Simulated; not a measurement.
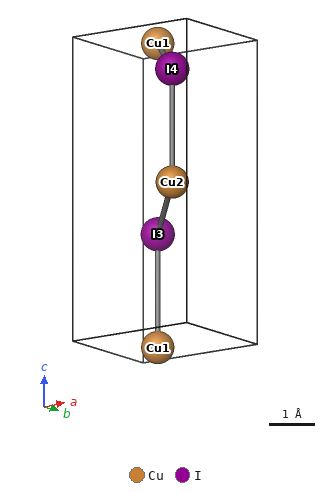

**Figure 1.** The structure as given in the input (ball-and-stick view of the cell of the calculation, seen at an oblique angle; atoms are numbered from 1 in the order of the input). An atom can appear more than once, as a periodic image. Near neighbours in the periodic cell (some may lie outside the picture): Cu has 4 I at 2.55 to 2.56 Å; I has 4 Cu at 2.55 to 2.56 Å.

# CuI: phonon calculation

- system: CuI (P6₃mc, 4 atoms in the cell)
- method: DFT, PBEsol, PAW with the program's default frozen-core files, scalar-relativistic; harmonic phonons by finite displacements, no spin polarisation

The structure derives from an entry of the Crystallography Open Database. It belongs to a series of runs on one base structure; here: volume scaled by 0.980, PAW files. Figures and captions count atoms from 1; the log counts them from 0 in places.

**Input file**
```yaml
crystal:
  lattice:
    - [4.15960051292, 0.0, 0.0]
    - [-2.07980025646, 3.60231971378, 0.0]
    - [0.0, 0.0, 6.84899499435]
  atoms:
    - { symbol: Cu, position: [0.333333333333, 0.666666666667, 0.006304711134] }
    - { symbol: Cu, position: [0.666666666667, 0.333333333333, 0.506304711134] }
    - { symbol: I, position: [0.333333333333, 0.666666666667, 0.378695288866] }
    - { symbol: I, position: [0.666666666667, 0.333333333333, 0.878695288866] }
kpoints:
  mp_grid: { grid: [6, 6, 4] }
scf:
  occupations: { method: fixed }
hamiltonian:
  xc: pbesol
  pseudopotentials: { kind: paw }
phonons:
  supercell: [1, 1, 1]
```

Hardware: 1 thread of AMD EPYC (Zen 5), 16 GiB of memory available, shared host.

Command:
```bash
dft run input.yaml --threads 1 --pin off --max-ram 3072MiB --backend cpu --events-out ev --progress --plain --runs-dir out
```

**Log**
```
Engine: dft, x86_64-unknown-linux-gnu
Pseudopotentials: kind: paw
Pseudopotential: Cu, paw, valence charge 19, recommended cutoff 420 eV (normal), Cu.paw
Pseudopotential: I, paw, valence charge 17, recommended cutoff 420 eV (normal), I.paw
Functional definition: PBEsol
  exchange = pbesol_x
  correlation = pbesol_c
Crystal: 4 atoms, lattice volume = 102.627 Å³
Basis set: ecut = 420 eV, 1973 PW (Γ), exchange–correlation on 60×60×96 points (8 copies of the dense FFT grid, shifted against one another)
Bands: 44, of which v1, the nominal top of the filled ones, is band 36 counted from 1 (35 counted from 0)
Symmetry: 12 space group operations
k-points: 21 of 144 (time reversal used)
Non-local potential: Cu, projectors of the file, l = 0: 3, l = 1: 2, l = 2: 3, l = 3: 1
Non-local potential: I, projectors of the file, l = 0: 2, l = 1: 2, l = 2: 2, l = 3: 2
PAW form: soft (Blöchl's): semilocal exchange-correlation on the pseudo side does not see the compensation charge
PAW frozen core: Cu, regenerated for the run's functional, and the local potential with it (the file was generated under x = pbe(κ = 0.804, μ = 0.2195149727645171), c = pbe(β = 0.06672455060314922))
PAW frozen core: I, regenerated for the run's functional, and the local potential with it (the file was generated under x = pbe(κ = 0.804, μ = 0.2195149727645171), c = pbe(β = 0.06672455060314922))
PAW one-centre angular grid: Cu, 590 points (default); XC on 64 Gauss nodes
PAW one-centre angular grid: I, 590 points (default); XC on 64 Gauss nodes
Initial density: superposition of atomic densities (neutral atoms: chi_scale 0, normalization atom), corrected by the library's trained network
Initial wavefunctions: pseudopotential atomic-orbital guess
Functional: x = pbesol(κ = 0.804, μ = 0.12345679012345678), c = pbesol(β = 0.046)
SCF iter   1: F=—  HF=-28042.573882 eV  |F-HF|=—  |Δ(HF+E_count)|=         —  Δρ=8.97e-3  dr2=4.79e-2  ethr=1.77e-3  ⟨swp⟩=5.0  Hψ=3177  notcnv=0  defer=120
preconditioner: auto → Resta (q_TF=auto, 2.572 Å⁻¹)  ε∞=6.6  [insulator: Δε(μ)=1.193 eV  Ē_g=9.273 eV  n_scr=34 (ndim 8)  ℏωp=22.0 eV  f_vac=0.152  ε∞_Penn≈6.6]
SCF iter   2: F=—  HF=-28042.570622 eV  |F-HF|=—  |Δ(HF+E_count)|=   3.26e-3  Δρ=6.37e-3  dr2=2.52e-2  ethr=6.65e-5  ⟨swp⟩=2.0  Hψ=1892  notcnv=0  defer=124
SCF iter   3: F=—  HF=-28042.562320 eV  |F-HF|=—  |Δ(HF+E_count)|=   8.30e-3  Δρ=1.55e-3  dr2=2.44e-3  ethr=3.50e-5  ⟨swp⟩=2.0  Hψ=1223  notcnv=0  defer=124
SCF iter   4: F=—  HF=-28042.561939 eV  |F-HF|=—  |Δ(HF+E_count)|=   3.81e-4  Δρ=4.34e-4  dr2=1.33e-4  ethr=3.38e-6  ⟨swp⟩=2.0  Hψ=1296  notcnv=0  defer=124
SCF iter   5: F=—  HF=-28042.561989 eV  |F-HF|=—  |Δ(HF+E_count)|=   5.02e-5  Δρ=1.34e-4  dr2=3.15e-5  ethr=1.85e-7  ⟨swp⟩=2.6  Hψ=1466  notcnv=0  defer=124
SCF iter   6: F=—  HF=-28042.561999 eV  |F-HF|=—  |Δ(HF+E_count)|=   9.80e-6  Δρ=4.24e-5  dr2=1.56e-6  ethr=4.38e-8  ⟨swp⟩=2.0  Hψ=1250  notcnv=0  defer=122
SCF iter   7: F=—  HF=-28042.562010 eV  |F-HF|=—  |Δ(HF+E_count)|=   1.14e-5  Δρ=2.92e-5  dr2=7.29e-7  ethr=2.17e-9  ⟨swp⟩=2.1  Hψ=1544  notcnv=0  defer=119
SCF iter   8: F=—  HF=-28042.562011 eV  |F-HF|=—  |Δ(HF+E_count)|=   5.02e-7  Δρ=6.52e-6  dr2=4.61e-8  ethr=1.01e-9  ⟨swp⟩=2.0  Hψ=1220  notcnv=0  defer=119
SCF iter   9: F=—  HF=-28042.562011 eV  |F-HF|=—  |Δ(HF+E_count)|=   5.57e-8  Δρ=3.39e-6  dr2=1.02e-8  ethr=6.40e-11  ⟨swp⟩=2.0  Hψ=1198  notcnv=0  defer=119
SCF iter  10: F=—  HF=-28042.562011 eV  |F-HF|=—  |Δ(HF+E_count)|=   8.20e-9  Δρ=4.70e-7  dr2=3.29e-10  ethr=1.42e-11  ⟨swp⟩=2.0  Hψ=1209  notcnv=0  defer=119
SCF iter  11: F=—  HF=-28042.562011 eV  |F-HF|=—  |Δ(HF+E_count)|=  3.53e-10  Δρ=3.71e-7  dr2=9.67e-11  ethr=1.00e-12  ⟨swp⟩=14.0  Hψ=5595  notcnv=0
SCF iter  12: F=-28042.562011 eV  HF=-28042.562011 eV  |F-HF|=7.28e-12  |Δ(HF+E_count)|=  3.64e-12  Δρ=6.42e-8  dr2=4.72e-12  ethr=1.00e-12  ⟨swp⟩=5.0  Hψ=3242  notcnv=0
SCF 1 converged in 12 iterations: F = -28042.562011 eV  dr2 = 4.72e-12
  greatest PAW one-centre occupation: 1.000 electrons in one spin orbital (limit 2), on the Cu atom at site 0 (counted from 0), in its partial waves of l = 0
Symmetry: 2 space group operations
k-points: 47 of 144 (time reversal used)
Initial density: handed on by an earlier stage of this run
Initial wavefunctions: those handed on with the density
iter 1 solved again at ethr=6.67e-9 eV; its pass at ethr=3.10e-3 eV (dr2=4.80e-6 eV) is discarded
SCF iter   1: F=—  HF=-28042.561999 eV  |F-HF|=—  |Δ(HF+E_count)|=         —  Δρ=9.04e-5  dr2=1.03e-5  ethr=6.67e-9  ⟨swp⟩=3.0  Hψ=8512  notcnv=0  defer=196
preconditioner: auto → Resta (q_TF=auto, 2.572 Å⁻¹)  ε∞=6.6  [insulator: Δε(μ)=1.280 eV  Ē_g=9.332 eV  n_scr=34 (ndim 8)  ℏωp=22.0 eV  f_vac=0.143  ε∞_Penn≈6.6]
SCF iter   2: F=—  HF=-28042.562000 eV  |F-HF|=—  |Δ(HF+E_count)|=   5.14e-7  Δρ=4.92e-5  dr2=3.13e-6  ethr=6.67e-9  ⟨swp⟩=2.0  Hψ=2578  notcnv=0  defer=201
SCF iter   3: F=—  HF=-28042.561999 eV  |F-HF|=—  |Δ(HF+E_count)|=   6.53e-7  Δρ=4.35e-5  dr2=1.16e-6  ethr=4.35e-9  ⟨swp⟩=2.0  Hψ=2745  notcnv=0  defer=212
SCF iter   4: F=—  HF=-28042.561999 eV  |F-HF|=—  |Δ(HF+E_count)|=   2.96e-7  Δρ=8.16e-6  dr2=6.74e-8  ethr=1.61e-9  ⟨swp⟩=2.0  Hψ=2707  notcnv=0  defer=212
SCF iter   5: F=—  HF=-28042.561999 eV  |F-HF|=—  |Δ(HF+E_count)|=  4.87e-10  Δρ=1.87e-6  dr2=5.68e-9  ethr=9.36e-11  ⟨swp⟩=2.4  Hψ=2901  notcnv=0  defer=212
SCF iter   6: F=—  HF=-28042.561999 eV  |F-HF|=—  |Δ(HF+E_count)|=   1.43e-9  Δρ=1.14e-6  dr2=9.30e-10  ethr=7.89e-12  ⟨swp⟩=2.0  Hψ=2789  notcnv=0  defer=212
SCF iter   7: F=—  HF=-28042.561999 eV  |F-HF|=—  |Δ(HF+E_count)|=  4.91e-10  Δρ=1.69e-6  dr2=1.69e-9  ethr=1.29e-12  ⟨swp⟩=2.0  Hψ=3641  notcnv=0  defer=212
SCF iter   8: F=—  HF=-28042.561999 eV  |F-HF|=—  |Δ(HF+E_count)|=  3.67e-10  Δρ=5.74e-7  dr2=2.13e-10  ethr=1.29e-12  ⟨swp⟩=2.0  Hψ=2525  notcnv=0  defer=212
SCF iter   9: F=—  HF=-28042.561999 eV  |F-HF|=—  |Δ(HF+E_count)|=  1.09e-11  Δρ=1.37e-7  dr2=1.46e-11  ethr=1.00e-12  ⟨swp⟩=1.6  Hψ=2023  notcnv=0  defer=212
SCF iter  10: F=-28042.561999 eV  HF=-28042.561999 eV  |F-HF|=1.46e-11  |Δ(HF+E_count)|=  1.46e-11  Δρ=3.81e-8  dr2=1.52e-12  ethr=1.00e-12  ⟨swp⟩=6.0  Hψ=8781  notcnv=0
SCF 2 converged in 10 iterations: F = -28042.561999 eV  dr2 = 1.52e-12
  greatest PAW one-centre occupation: 1.000 electrons in one spin orbital (limit 2), on the Cu atom at site 1 (counted from 0), in its partial waves of l = 0
iter 1 solved again at ethr=1.13e-12 eV; its pass at ethr=3.10e-3 eV (dr2=8.12e-10 eV) is discarded
SCF iter   1: F=—  HF=-28042.561996 eV  |F-HF|=—  |Δ(HF+E_count)|=         —  Δρ=1.78e-6  dr2=1.21e-9  ethr=1.13e-12  ⟨swp⟩=3.0  Hψ=8234  notcnv=0  defer=119
preconditioner: auto → Resta (q_TF=auto, 2.572 Å⁻¹)  ε∞=6.6  [insulator: Δε(μ)=1.279 eV  Ē_g=9.332 eV  n_scr=34 (ndim 8)  ℏωp=22.0 eV  f_vac=0.143  ε∞_Penn≈6.6]
SCF iter   2: F=—  HF=-28042.561999 eV  |F-HF|=—  |Δ(HF+E_count)|=   2.71e-6  Δρ=1.20e-6  dr2=3.48e-10  ethr=1.13e-12  ⟨swp⟩=2.1  Hψ=3647  notcnv=0  defer=119
SCF iter   3: F=—  HF=-28042.561999 eV  |F-HF|=—  |Δ(HF+E_count)|=  8.00e-11  Δρ=6.47e-7  dr2=1.22e-10  ethr=1.00e-12  ⟨swp⟩=2.0  Hψ=3551  notcnv=0  defer=119
SCF iter   4: F=—  HF=-28042.561999 eV  |F-HF|=—  |Δ(HF+E_count)|=  2.91e-11  Δρ=2.06e-7  dr2=1.12e-11  ethr=1.00e-12  ⟨swp⟩=1.0  Hψ=1949  notcnv=0  defer=119
SCF iter   5: F=—  HF=-28042.561999 eV  |F-HF|=—  |Δ(HF+E_count)|=  3.64e-12  Δρ=1.08e-7  dr2=6.31e-12  ethr=1.00e-12  ⟨swp⟩=6.0  Hψ=8778  notcnv=0
SCF iter   6: F=-28042.561999 eV  HF=-28042.561999 eV  |F-HF|=0.00e0  |Δ(HF+E_count)|=  7.28e-12  Δρ=6.21e-8  dr2=2.67e-12  ethr=1.00e-12  ⟨swp⟩=5.9  Hψ=8328  notcnv=0
SCF 3 converged in 6 iterations: F = -28042.561999 eV  dr2 = 2.67e-12
iter 1 solved again at ethr=3.13e-8 eV; its pass at ethr=3.10e-3 eV (dr2=2.25e-5 eV) is discarded
SCF iter   1: F=—  HF=-28042.561991 eV  |F-HF|=—  |Δ(HF+E_count)|=         —  Δρ=1.03e-4  dr2=1.22e-5  ethr=3.13e-8  ⟨swp⟩=3.0  Hψ=8649  notcnv=0  defer=260
SCF iter   2: F=—  HF=-28042.561996 eV  |F-HF|=—  |Δ(HF+E_count)|=   4.74e-6  Δρ=5.83e-5  dr2=2.68e-6  ethr=1.69e-8  ⟨swp⟩=2.0  Hψ=3265  notcnv=0  defer=195
SCF iter   3: F=—  HF=-28042.561995 eV  |F-HF|=—  |Δ(HF+E_count)|=   4.13e-7  Δρ=5.79e-5  dr2=2.38e-6  ethr=3.72e-9  ⟨swp⟩=2.1  Hψ=3560  notcnv=0  defer=165
SCF iter   4: F=—  HF=-28042.561995 eV  |F-HF|=—  |Δ(HF+E_count)|=   5.34e-7  Δρ=1.24e-5  dr2=9.56e-8  ethr=3.30e-9  ⟨swp⟩=2.0  Hψ=2531  notcnv=0  defer=165
SCF iter   5: F=—  HF=-28042.561995 eV  |F-HF|=—  |Δ(HF+E_count)|=   2.83e-9  Δρ=2.59e-6  dr2=8.81e-9  ethr=1.33e-10  ⟨swp⟩=2.0  Hψ=3245  notcnv=0  defer=165
SCF iter   6: F=—  HF=-28042.561995 eV  |F-HF|=—  |Δ(HF+E_count)|=   1.35e-9  Δρ=1.45e-6  dr2=2.01e-9  ethr=1.22e-11  ⟨swp⟩=2.0  Hψ=2693  notcnv=0  defer=165
SCF iter   7: F=—  HF=-28042.561995 eV  |F-HF|=—  |Δ(HF+E_count)|=  8.19e-10  Δρ=2.29e-6  dr2=3.33e-9  ethr=2.79e-12  ⟨swp⟩=2.0  Hψ=3641  notcnv=0  defer=165
SCF iter   8: F=—  HF=-28042.561995 eV  |F-HF|=—  |Δ(HF+E_count)|=  6.26e-10  Δρ=7.44e-7  dr2=4.52e-10  ethr=2.79e-12  ⟨swp⟩=2.0  Hψ=2556  notcnv=0  defer=165
SCF iter   9: F=—  HF=-28042.561995 eV  |F-HF|=—  |Δ(HF+E_count)|=  2.18e-11  Δρ=1.33e-7  dr2=2.19e-11  ethr=1.00e-12  ⟨swp⟩=2.0  Hψ=2465  notcnv=0  defer=165
SCF iter  10: F=-28042.561995 eV  HF=-28042.561995 eV  |F-HF|=7.28e-12  |Δ(HF+E_count)|=  1.09e-11  Δρ=3.51e-8  dr2=1.76e-12  ethr=1.00e-12  ⟨swp⟩=6.0  Hψ=9000  notcnv=0
SCF 4 converged in 10 iterations: F = -28042.561995 eV  dr2 = 1.76e-12
iter 1 solved again at ethr=1.04e-12 eV; its pass at ethr=3.10e-3 eV (dr2=7.52e-10 eV) is discarded
SCF iter   1: F=—  HF=-28042.561992 eV  |F-HF|=—  |Δ(HF+E_count)|=         —  Δρ=9.68e-7  dr2=3.58e-10  ethr=1.04e-12  ⟨swp⟩=3.0  Hψ=8956  notcnv=0  defer=136
SCF iter   2: F=—  HF=-28042.561995 eV  |F-HF|=—  |Δ(HF+E_count)|=   2.72e-6  Δρ=5.05e-7  dr2=1.02e-10  ethr=1.00e-12  ⟨swp⟩=2.1  Hψ=3647  notcnv=0  defer=136
SCF iter   3: F=—  HF=-28042.561995 eV  |F-HF|=—  |Δ(HF+E_count)|=  2.18e-11  Δρ=3.47e-7  dr2=7.32e-11  ethr=1.00e-12  ⟨swp⟩=2.1  Hψ=2307  notcnv=0  defer=136
SCF iter   4: F=—  HF=-28042.561995 eV  |F-HF|=—  |Δ(HF+E_count)|=  1.46e-11  Δρ=1.26e-7  dr2=1.12e-11  ethr=1.00e-12  ⟨swp⟩=1.7  Hψ=2078  notcnv=0  defer=136
SCF iter   5: F=-28042.561995 eV  HF=-28042.561995 eV  |F-HF|=1.09e-11  |Δ(HF+E_count)|=  1.09e-11  Δρ=4.00e-8  dr2=1.86e-12  ethr=1.00e-12  ⟨swp⟩=6.0  Hψ=8561  notcnv=0
SCF 5 converged in 5 iterations: F = -28042.561995 eV  dr2 = 1.86e-12
SCF converged after 12 iterations
Free energy (F): -28042.562011 eV
Harris-Foulkes:  -28042.562011 eV  (|F-HF|=7.28e-12)
Internal energy: -28042.562011 eV  (E = F + TS)
E sigma→0 (E₀):  -28042.562011 eV
Fermi energy:    9.252070 eV
--- Per-component energies (eV) ---
  E_band       = -1674.676573
  E_kinetic    = 982.300687
  E_local      = -14872.912436  (includes V_loc(G=0)·N_el)
  E_nonlocal   = 632.012573
  E_hartree    = 6921.866004
  E_xc         = -429.200393
  E_vxc        = -483.636314  (∫ρ·V_xc dr)
  E_paw        = -12749.537335  (= ΣΔE_a)
  E_vpaw       = -1776.173625  (= ΣTr[D̂ρ^β])
  E_aug_tail   = 0.000626  (compensation charges beyond the density's cutoff)
  E_ewald      = -8528.328424
  E_core_change = 1.236689  (= ΣΔE_core)
  E_smearing   = -0.000000  (= −TS)
  E_closure    = -0.000000  (closes the sum)
  Σ components = -28042.562011   (vs F -28042.562011, Δ=0.00e0)
--- Forces (eV/Å), atoms counted from 1 ---
  atom   1  Cu     0.00000000    -0.00000000     0.00000282
  atom   2  Cu     0.00000000    -0.00000000     0.00000282
  atom   3  I     -0.00000000     0.00000000    -0.00000299
  atom   4  I     -0.00000000    -0.00000000    -0.00000299
  max |Σ_I F_I| component: 3.46e-7 eV/Å
--- Band table (eV; the first three rows and the last of 21) ---
  k-point 0: bands = ["-102.2953", "-102.2953", "-59.8600", "-59.8599", "-59.8564", "-59.8564", "-59.8564", "-59.8564", "-36.6376", "-36.6376", "-36.6343", "-36.6343", "-36.6341", "-36.6341", "-36.6276", "-36.6276", "-36.6273", "-36.6273", "-5.2642", "-4.5846", "3.0747", "5.1916", "5.2393", "5.2393", "5.2527", "5.2527", "6.9429", "6.9429", "7.0610", "7.0610", "7.0725", "8.4039", "8.4039", "9.1572", "9.2521", "9.2521", "10.5319", "11.2732", "13.9917", "13.9917", "14.1294", "15.2464", "15.2464", "17.2688"]
  k-point 1: bands = ["-102.2953", "-102.2953", "-59.8600", "-59.8599", "-59.8564", "-59.8564", "-59.8564", "-59.8564", "-36.6377", "-36.6376", "-36.6343", "-36.6343", "-36.6341", "-36.6341", "-36.6275", "-36.6275", "-36.6273", "-36.6273", "-5.1766", "-4.6983", "3.3731", "4.8679", "5.2369", "5.2369", "5.2462", "5.2462", "6.9672", "6.9672", "7.0524", "7.0524", "7.2348", "8.4565", "8.5103", "8.5103", "9.1087", "9.1087", "11.3513", "11.3811", "13.9121", "14.0917", "14.0917", "14.9385", "14.9385", "16.3652"]
  k-point 2: bands = ["-102.2953", "-102.2953", "-59.8600", "-59.8600", "-59.8564", "-59.8564", "-59.8564", "-59.8564", "-36.6376", "-36.6376", "-36.6342", "-36.6342", "-36.6342", "-36.6342", "-36.6274", "-36.6274", "-36.6274", "-36.6274", "-4.9502", "-4.9502", "4.1062", "4.1062", "5.2371", "5.2371", "5.2371", "5.2371", "7.0174", "7.0174", "7.0174", "7.0174", "7.7027", "7.7027", "8.7915", "8.7915", "8.7915", "8.7915", "11.6368", "11.6368", "14.4269", "14.4269", "14.4269", "14.4269", "14.7459", "14.7459"]
  k-point 20: bands = ["-102.2953", "-102.2953", "-59.8600", "-59.8600", "-59.8565", "-59.8565", "-59.8565", "-59.8565", "-36.6372", "-36.6372", "-36.6343", "-36.6343", "-36.6341", "-36.6341", "-36.6272", "-36.6272", "-36.6272", "-36.6272", "-4.3921", "-4.3921", "3.3919", "3.3919", "4.3382", "4.3382", "5.3479", "5.3479", "6.9037", "6.9037", "7.0584", "7.0584", "7.2574", "7.2574", "7.3758", "7.3758", "7.9580", "7.9580", "12.4809", "12.4809", "14.1462", "14.1462", "15.2440", "15.2440", "17.0548", "17.0548"]
--- Phonons: 4 displaced members + reference (amplitude 0.0025 Å, Σ member SCF iterations 31) ---
  symmetry images taken by strict's conditions (phonons.symmetry_images: auto; settled by no image being taken that strict refuses)
  ASR residual: 8.152e-5 → 0.000e0 eV/Å²; symmetrization residual: 1.944e-4 eV/Å²
  largest component of a force at the reference: 3.0e-6 eV/Å
  ASR residual per site (eV/Å²): 8.15e-5 8.15e-5 7.69e-5 7.69e-5
  Γ frequencies (cm⁻¹): 0.00 0.00 0.00 35.06 35.06 118.37 154.49 154.49 155.10 155.10 156.50 162.13
  density of states and harmonic sums: on the 17×17×9 q-mesh, interpolated from the force constants of a 1×1×1 supercell (no non-analytic term)
  largest difference from the sums on the solved wave vectors: F 5.45e-1 eV, S 8.03e-4 and C_V 2.58e-4 eV/K
  zero-point energy: 0.081890 eV/cell   skipped modes (ω ≤ 0): 3   left out of the sums: 9.61e-5 of the cell's modes: C_V's classical limit lies that fraction below 3 k_B per atom; for a crystal, a wire or a layer, F and S can be off by more, and a phonons.interpolated_qmesh denser along its periods is the remedy for the sampling
```

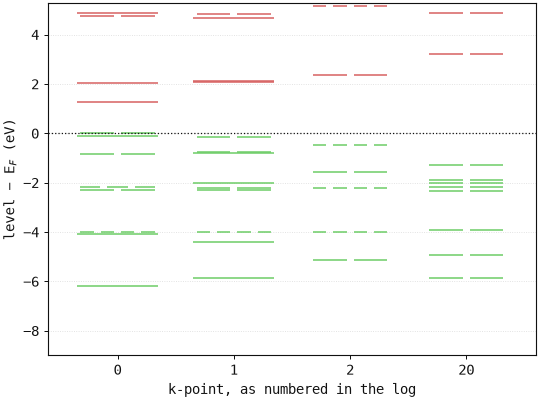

**Figure 2.** Kohn–Sham levels near the Fermi level (dotted) at the few k-points that the log prints; levels within 0.02 eV of each other stand side by side. Among these points the highest filled and lowest empty levels are 1.28 eV apart, which is the gap on the mesh.

**Results in brief**

- outcome: converged
- space group (tolerance 0.01 Å): P6₃mc (186)
- electrons treated: 72
- free energy: −28042.5620 eV
- Fermi energy: 9.252 eV
- gap on the k-point mesh: 1.28 eV
- largest force (length of the vector): under 0.001 eV/Å
- wall time: 22 s
- peak memory: 0.61 GiB
